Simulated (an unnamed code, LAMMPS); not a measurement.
# Settings and their price: amorphous trans-polyacetylene (as short chains C16H20) at 250 K (72 atoms)

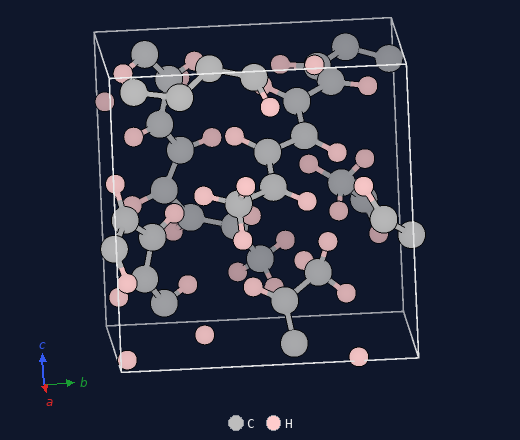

The cell (carbon light grey, hydrogen pink). Bonds to atoms that aren't drawn are left out. Some periodic images of atoms are drawn too.

Density of this cell: 1.08 g/cm³. The cell holds 72 atoms: 32 C and 40 H. Cell: a = 8.686 Å, b = 8.686 Å, c = 8.686 Å, α = 90.0°, β = 90.0°, γ = 90.0°. 2 trans-polyacetylene chains of 7 units with methyl end groups placed at random, at 1.08 g/cm³; overlaps pushed apart, then 20 ps at 800 K with MMFF94 bonds, angles, torsions, charges and radii (Halgren, J. Comput. Chem. 17, 490 (1996)) in harmonic and 12-6 forms. Snapshot after 30 ps at 250 K and fixed volume.

Geometry: as in the input.

Reference run: Kohn-Sham DFT, PBE+D3(BJ), PAW (set soft_2), plane waves (unnamed code), cutoff 420 eV, k-mesh 2×2×2, gaussian smearing of 0.05 eV.

| Item | Value |
| --- | --- |
| r.m.s. force component | 0.8057 eV/Å |
| pressure | 6.052 GPa |
| gap (highest filled to lowest empty level) | 1.39 eV |
| SCF cycles | 9 |
| time | 4.3 min on 4 threads of Arm Neoverse V2, shared host |

Variants, in no order:
A. support functions low
B. cutoff 300 eV
C. scf.occupations.method = "tetrahedron", scf.occupations.width removed and total_charge = -1
D. Γ point alone
E. k-mesh 3×3×3

Q: Order the variants from the smallest to the largest r.m.s. change of the forces.

E, A, D, B, C.

```csv
variant,"Δ force, r.m.s. (meV/Å)",share of r.m.s. force (%)
E. k-mesh 3×3×3,1.13,0.140
A. support functions low,5.32,0.660
D. Γ point alone,39.7,4.92
B. cutoff 300 eV,67.8,8.41
"C. scf.occupations.method = "tetrahedron", scf.occupations.width removed and total_charge = -1",168,20.8
```

[Logs are printed without paths, hosts, clocks, repeated set-up lines and the standing remarks that a program may print on its own settings, such as how far it seeks lower states.]

[Hosts, paths, dates, database ids (printed as entryN), source tags and the programs' standing remarks are cut or masked in the printed files.]

[The MMFF94 radii named for the starting cell were scaled by 0.96; in molecules described by MMFF94, hydrogen bound to N, O or S took a small fixed 12-6 site in their place.]
